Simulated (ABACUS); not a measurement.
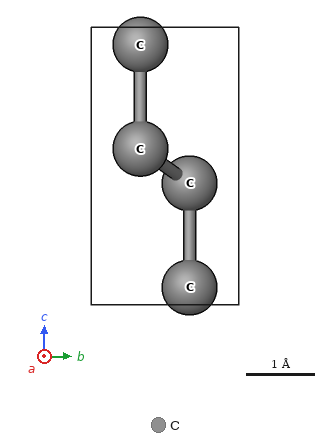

Fig. 1: The structure as given in the input (ball-and-stick view of the cell of the calculation, along the a axis). Near neighbours in the crystal (not all of them lie inside the picture): C has 4 C at 1.54 Å.

Band-structure run, with input and output: C

- system: C (4 atoms in the cell)
- method: Kohn-Sham DFT of a periodic cell, SCAN, SG15 ONCV 1.2 PBE, no spin polarisation (ABACUS 3.10.1)

The structure derives from an entry of the Crystallography Open Database. It belongs to a series of runs on one base structure; here: bands on the converged density.

The input:
```
INPUT_PARAMETERS
suffix              C
calculation         nscf
basis_type          pw
pseudo_dir          ./
symmetry            -1
dft_functional      scan
ecutwfc             95.0
pseudo_rcut         10
nspin               1
nbands              18
ks_solver           dav
smearing_method     fd
smearing_sigma      0.00367493
scf_thr             1e-08
scf_nmax            100
mixing_type         broyden
mixing_beta         0.7
mixing_tau          1
init_chg            file
pw_diag_thr         1e-07
out_band            1
kpar                4
```

File STRU:
```
ATOMIC_SPECIES
C 12.0110 C_ONCV_PBE-1.2.upf

LATTICE_CONSTANT
1.8897261246

LATTICE_VECTORS
2.5221000000 0.0000000000 0.0000000000
-1.2610500000 2.1842026709 0.0000000000
0.0000000000 0.0000000000 4.1186000000

ATOMIC_POSITIONS
Direct

C
0.0
4
0.6666666667 0.3333333333 0.9375000000 1 1 1
0.3333333333 0.6666666667 0.4375000000 1 1 1
0.6666666667 0.3333333333 0.5625000000 1 1 1
0.3333333333 0.6666666667 0.0625000000 1 1 1
```

File KPT:
```
K_POINTS
12
Line
0.00000000 0.00000000 0.00000000 10 // G
0.50000000 0.00000000 0.00000000 10 // M
0.33333333 0.33333333 0.00000000 10 // K
0.00000000 0.00000000 0.00000000 10 // G
0.00000000 0.00000000 0.50000000 10 // A
0.50000000 0.00000000 0.50000000 10 // L
0.33333333 0.33333333 0.50000000 10 // H
0.00000000 0.00000000 0.50000000 1 // A
0.50000000 0.00000000 0.50000000 10 // L
0.50000000 0.00000000 0.00000000 1 // M
0.33333333 0.33333333 0.00000000 10 // K
0.33333333 0.33333333 0.50000000 1 // H
```

Command:
```bash
OMP_NUM_THREADS=1 mpirun -np 4 abacus > log
```

Output:
```
ABACUS v3.10.1

               Atomic-orbital Based Ab-initio Computation at UStc

 ------------------------------------------------------------------------------------

 READING GENERAL INFORMATION
                           global_out_dir = OUT.C/
                           global_in_card = INPUT
                               pseudo_dir = ./
                              orbital_dir =
                                    DSIZE = 4
                                    GSIZE = 1

 READING UNITCELL INFORMATION
                                    ntype = 1
                  lattice constant (Bohr) = 1.88973
              lattice constant (Angstrom) = 1

 READING ATOM TYPE 1
                               atom label = C
                      L=0, number of zeta = 1
                      L=1, number of zeta = 1
                      L=2, number of zeta = 1
             number of atom for this type = 4

                        TOTAL ATOM NUMBER = 4
DIRECT COORDINATES
    atom                   x                   y                   z     mag                  vx                  vy                  vz
taud_C1            0.6666666667        0.3333333333        0.9375000000  0.0000        0.0000000000        0.0000000000        0.0000000000
taud_C2            0.3333333333        0.6666666667        0.4375000000  0.0000        0.0000000000        0.0000000000        0.0000000000
taud_C3            0.6666666667        0.3333333333        0.5625000000  0.0000        0.0000000000        0.0000000000        0.0000000000
taud_C4            0.3333333333        0.6666666667        0.0625000000  0.0000        0.0000000000        0.0000000000        0.0000000000

                          Volume (Bohr^3) = 153.109
                             Volume (A^3) = 22.6884

 Lattice vectors: (Cartesian coordinate: in unit of a_0)
              +2.5221                  +0                  +0
             -1.26105             +2.1842                  +0
                   +0                  +0             +4.1186
 Reciprocal vectors: (Cartesian coordinate: in unit of 2 pi/a_0)
            +0.396495           +0.228916                  -0
                   -0           +0.457833                  -0
                   +0                  -0           +0.242801
 The esolver type has been set to : ksdft_pw

                PAO radial cut off (Bohr) = 10

 Read in pseudopotential file is C_ONCV_PBE-1.2.upf
                     pseudopotential type = NC
          exchange-correlation functional = PBE
                 nonlocal core correction = 0
                        valence electrons = 4
                                     lmax = 1
                           number of zeta = 0
                     number of projectors = 4
                           L of projector = 0
                           L of projector = 0
                           L of projector = 1
                           L of projector = 1
 XC functional updated to : scan
          exchange-correlation functional = SCAN
     initial pseudo atomic orbital number = 0

 SETUP THE ELECTRONS NUMBER
             electron number of element C = 4
       total electron number of element C = 16
            AUTOSET number of electrons:  = 16
                           occupied bands = 8
                                   NBANDS = 18
                                   NLOCAL = 36

 SETUP THE PLANE WAVE BASIS
 energy cutoff for charge/potential (unit:Ry) = 380
            fft grid for charge/potential = [ 30, 30, 50 ]
                        fft grid division = [ 1, 1, 1 ]
        big fft grid for charge/potential = [ 30, 30, 50 ]
                                     nbxx = 45000
                                     nrxx = 45000

 SETUP PLANE WAVES FOR CHARGE/POTENTIAL
                    number of plane waves = 19087
                         number of sticks = 595

 PARALLEL PW FOR CHARGE/POTENTIAL
     PROC   COLUMNS(POT)             PW
        1            595          19087
 --------------- sum -------------------
        1            595          19087
                            number of |g| = 971
                                  max |g| = 34.2256
                                  min |g| = 0

----------- Double Check Mixing Parameters Begin ------------
mixing_type: broyden
mixing_beta: 0.7
mixing_gg0: 1
mixing_gg0_min: 0.1
mixing_ndim: 8
----------- Double Check Mixing Parameters End ------------

 SETUP K-POINTS
                                    nspin = 1
                                   nkstot = 93
K-POINTS DIRECT COORDINATES
 KPOINTS    DIRECT_X    DIRECT_Y    DIRECT_Z  WEIGHT
       1  0.00000000  0.00000000  0.00000000  1.0000
       2  0.05000000  0.00000000  0.00000000  1.0000
       3  0.10000000  0.00000000  0.00000000  1.0000
       4  0.15000000  0.00000000  0.00000000  1.0000
       5  0.20000000  0.00000000  0.00000000  1.0000
       6  0.25000000  0.00000000  0.00000000  1.0000
       7  0.30000000  0.00000000  0.00000000  1.0000
       8  0.35000000  0.00000000  0.00000000  1.0000
       9  0.40000000  0.00000000  0.00000000  1.0000
      10  0.45000000  0.00000000  0.00000000  1.0000
      11  0.50000000  0.00000000  0.00000000  1.0000
      12  0.48333333  0.03333333  0.00000000  1.0000
      13  0.46666667  0.06666667  0.00000000  1.0000
      14  0.45000000  0.10000000  0.00000000  1.0000
      15  0.43333333  0.13333333  0.00000000  1.0000
      16  0.41666666  0.16666666  0.00000000  1.0000
      17  0.40000000  0.20000000  0.00000000  1.0000
      18  0.38333333  0.23333333  0.00000000  1.0000
      19  0.36666666  0.26666666  0.00000000  1.0000
      20  0.35000000  0.30000000  0.00000000  1.0000
      21  0.33333333  0.33333333  0.00000000  1.0000
      22  0.30000000  0.30000000  0.00000000  1.0000
      23  0.26666666  0.26666666  0.00000000  1.0000
      24  0.23333333  0.23333333  0.00000000  1.0000
      25  0.20000000  0.20000000  0.00000000  1.0000
      26  0.16666666  0.16666666  0.00000000  1.0000
      27  0.13333333  0.13333333  0.00000000  1.0000
      28  0.10000000  0.10000000  0.00000000  1.0000
      29  0.06666667  0.06666667  0.00000000  1.0000
      30  0.03333333  0.03333333  0.00000000  1.0000
[... 63 further k points ...]

           k-point number in this process = 24
       minimum distributed K point number = 23

[... K-POINTS CARTESIAN COORDINATES: 24 rows ...]

[... K-POINTS DIRECT COORDINATES: 24 rows ...]

 SETUP PLANE WAVES FOR WAVE FUNCTIONS
     energy cutoff for wavefunc (unit:Ry) = 95
              fft grid for wave functions = [ 30, 30, 50 ]
                    number of plane waves = 3039
                         number of sticks = 169

 PARALLEL PW FOR WAVE FUNCTIONS
     PROC   COLUMNS(POT)             PW
        1            169           3039
 --------------- sum -------------------
        1            169           3039

 SETUP NONLOCAL PSEUDOPOTENTIALS IN PLANE WAVE BASIS
 C non-local projectors:
 projector 1 L=0
 projector 2 L=0
 projector 3 L=1
 projector 4 L=1
      TOTAL NUMBER OF NONLOCAL PROJECTORS = 32

 Init Non-Local PseudoPotential table :
 Init Non-Local-Pseudopotential done.

                                     npwx = 2408

 -------------------------------------------
 NONSELF-CONSISTENT
 -------------------------------------------
                                 init_chg = file
 try to read charge from file
 Read in the charge density: OUT.C//C-CHARGE-DENSITY.restart
 try to read kinetic energy density from file
 Read in the kinetic energy density: OUT.C//C-TAU-DENSITY.restart

 PW ALGORITHM --------------- ION=   1  ELEC=   1--------------------------------
 k(1/93) Iter steps (avg)=21 threshold=1e-07
 k(2/93) Iter steps (avg)=20 threshold=1e-07
 k(3/93) Iter steps (avg)=20 threshold=1e-07
 k(4/93) Iter steps (avg)=19 threshold=1e-07
 k(5/93) Iter steps (avg)=19 threshold=1e-07
 k(6/93) Iter steps (avg)=17 threshold=1e-07
 k(7/93) Iter steps (avg)=16 threshold=1e-07
 k(8/93) Iter steps (avg)=17 threshold=1e-07
 k(9/93) Iter steps (avg)=17 threshold=1e-07
 k(10/93) Iter steps (avg)=19 threshold=1e-07
 k(11/93) Iter steps (avg)=19 threshold=1e-07
 k(12/93) Iter steps (avg)=19 threshold=1e-07
 k(13/93) Iter steps (avg)=19 threshold=1e-07
 k(14/93) Iter steps (avg)=19 threshold=1e-07
 k(15/93) Iter steps (avg)=19 threshold=1e-07
 k(16/93) Iter steps (avg)=20 threshold=1e-07
 k(17/93) Iter steps (avg)=20 threshold=1e-07
 k(18/93) Iter steps (avg)=27 threshold=1e-07
 k(19/93) Iter steps (avg)=18 threshold=1e-07
 k(20/93) Iter steps (avg)=20 threshold=1e-07
 k(21/93) Iter steps (avg)=17 threshold=1e-07
 k(22/93) Iter steps (avg)=27 threshold=1e-07
 k(23/93) Iter steps (avg)=21 threshold=1e-07
 k(24/93) Iter steps (avg)=16 threshold=1e-07
[... levels at 24 k points of this process ...]

 Density error is 0.00000000000
                          Error Threshold = 1.00000000000e-07
----------------------------------------------------------
     Energy           Rydberg                 eV
----------------------------------------------------------
 E_KohnSham     -45.3295940111       -616.7407665782
 E_KS(sigma->0) -45.3295940111       -616.7407665782
 E_Harris       -45.3295940111       -616.7407665782
 E_band         4.7078301447         64.0533151840
 E_one_elec     15.9673835915        217.2473989963
 E_Hartree      3.9588413574         53.8627999390
 E_xc           -14.1823223215       -192.9603944444
 E_Ewald        -51.0734966386       -694.8905710691
 E_entropy(-TS) -0.0000000000        -0.0000000000
 E_descf        0.0000000000         0.0000000000
 E_exx          0.0000000000         0.0000000000
 E_Fermi        1.1855895963         16.1307739996
----------------------------------------------------------

 charge density convergence is achieved
 final etot is -616.74076658 eV
 EFERMI = 16.130774000 eV

 STATE ENERGY(eV) AND OCCUPATIONS    NSPIN == 1
 1/24 kpoint (Cartesian) = 0.0000 0.0000 0.0000 (2359 pws)
       1       -9.30435      0.0215054
       2       -3.32138      0.0215054
       3      -0.677357      0.0215054
       4        10.1827      0.0215054
       5        10.1827      0.0215054
       6        13.0804      0.0215054
       7        13.6083      0.0215054
       8        13.6083      0.0215054
       9        18.8501    5.16641e-26
      10        18.8501    5.16641e-26
      11        19.9730    9.11144e-36
      12        21.5522    1.74873e-49
      13        23.8734    1.20427e-69
      14        23.8734    1.20427e-69
      15        28.1156        0.00000
      16        31.7460        0.00000
      17        32.9568        0.00000
      18        34.3670        0.00000

 2/24 kpoint (Cartesian) = 0.019825 0.011446 0.0000 (2393 pws)
       1       -9.24056      0.0215054
       2       -3.26320      0.0215054
       3      -0.619943      0.0215054
       4        9.84153      0.0215054
       5        10.0472      0.0215054
       6        12.9751      0.0215054
       7        13.3220      0.0215054
       8        13.4882      0.0215054
       9        18.9007    1.87786e-26
      10        19.0313    1.37561e-27
      11        20.0958    7.81302e-37
      12        21.7780    1.91089e-51
      13        23.9273    4.09920e-70
      14        24.0860    1.71561e-71
      15        28.1995        0.00000
      16        31.6944        0.00000
      17        32.8747        0.00000
      18        33.7231        0.00000

 3/24 kpoint (Cartesian) = 0.039649 0.022892 0.0000 (2405 pws)
       1       -9.04946      0.0215054
       2       -3.08884      0.0215054
       3      -0.449380      0.0215054
       4        8.92845      0.0215054
       5        9.68350      0.0215054
       6        12.5520      0.0215054
       7        12.6755      0.0215054
       8        13.1620      0.0215054
       9        18.9594    5.80247e-27
      10        19.5193    7.94653e-32
      11        20.4006    1.75826e-39
      12        22.4247    4.61419e-57
      13        24.0622    2.76265e-71
      14        24.6846    1.08355e-76
      15        28.4624        0.00000
      16        31.0234        0.00000
      17        32.6313        0.00000
      18        33.0669        0.00000

 4/24 kpoint (Cartesian) = 0.059474 0.034337 0.0000 (2393 pws)
       1       -8.73194      0.0215054
       2       -2.79899      0.0215054
       3      -0.171791      0.0215054
       4        7.66256      0.0215054
       5        9.18405      0.0215054
       6        11.4694      0.0215054
       7        12.2077      0.0215054
       8        12.7066      0.0215054
       9        18.9328    9.87880e-27
      10        20.1822    1.38729e-37
      11        20.7824    8.48892e-43
      12        23.3197    7.76393e-65
      13        24.2200    1.17594e-72
      14        25.5761    1.95591e-84
      15        28.9184        0.00000
      16        29.7375        0.00000
      17        32.2390        0.00000
      18        32.9016        0.00000

 5/24 kpoint (Cartesian) = 0.079299 0.045783 0.0000 (2399 pws)
       1       -8.28971      0.0215054
       2       -2.39491      0.0215054
       3       0.198604      0.0215054
       4        6.23149      0.0215054
       5        8.63768      0.0215054
       6        10.2151      0.0215054
       7        11.5944      0.0215054
       8        12.2008      0.0215054
       9        18.8299    7.73358e-26
      10        20.8734    1.37546e-43
      11        21.1814    2.90746e-46
      12        24.0961    1.40223e-71
      13        24.3598    7.17779e-74
      14        26.6530        0.00000
      15        28.7695        0.00000
      16        29.5391        0.00000
      17        31.7360        0.00000
      18        32.7025        0.00000

 6/24 kpoint (Cartesian) = 0.099124 0.057229 0.0000 (2399 pws)
       1       -7.72563      0.0215054
       2       -1.87870      0.0215054
       3       0.625385      0.0215054
       4        4.77725      0.0215054
       5        8.10853      0.0215054
       6        8.88335      0.0215054
       7        10.8612      0.0215054
       8        11.7051      0.0215054
       9        18.6846    1.41489e-24
      10        21.4722    8.66447e-49
      11        21.5731    1.15132e-49
      12        24.2422    7.53874e-73
      13        24.4843    5.95219e-75
      14        27.8115        0.00000
      15        28.7357        0.00000
      16        30.1420        0.00000
      17        31.2876        0.00000
      18        32.6208        0.00000

[... levels at 18 further k points ...]

 --------------------------------------------
 !FINAL_ETOT_IS -616.7407665782282 eV
 --------------------------------------------

 Output bands in file: OUT.C/BANDS_1.dat
```

Standard output:
```
ABACUS v3.10.1

               Atomic-orbital Based Ab-initio Computation at UStc

4,Local thread limit: 64

 dft_functional readin is: scan
 dft_functional in pseudopot file is: PBE
 Please make sure this is what you need
 UNIFORM GRID DIM        : 30 * 30 * 50
 UNIFORM GRID DIM(BIG)   : 30 * 30 * 50
 ---------------------------------------------------------
 ---------------------------------------------------------
 SPIN    KPOINTS         PROCESSORS  THREADS
 1       93              4           4
 ---------------------------------------------------------
 Use plane wave basis
 ---------------------------------------------------------
 ELEMENT NATOM       XC
 C       4
 ---------------------------------------------------------
 Initial plane wave basis and FFT box
 ---------------------------------------------------------
 -------------------------------------------
 NONSELF-CONSISTENT :
 -------------------------------------------
 START CHARGE      : file
 ITER       ETOT/eV          EDIFF/eV         DRHO         DKIN     TIME/s
 DA1     -6.16740767e+02   0.00000000e+00   0.0000e+00   0.0000e+00  26.06
```

Summary:

| quantity | value |
| --- | --- |
| outcome | converged |
| space group (tolerance 0.01 Å) | P6₃/mmc (194) |
| electrons treated | 16 |
| Fermi energy of the self-consistent step | 16.103 eV |
| gap on the band path | 3.77 eV |
| hardware | 4 threads of Intel Xeon @ 2.90GHz (Ice Lake), 16 GiB of memory available, shared host |
| wall time | 26 s (CPU time 1.8 min) |
| peak memory | 0.36 GiB |
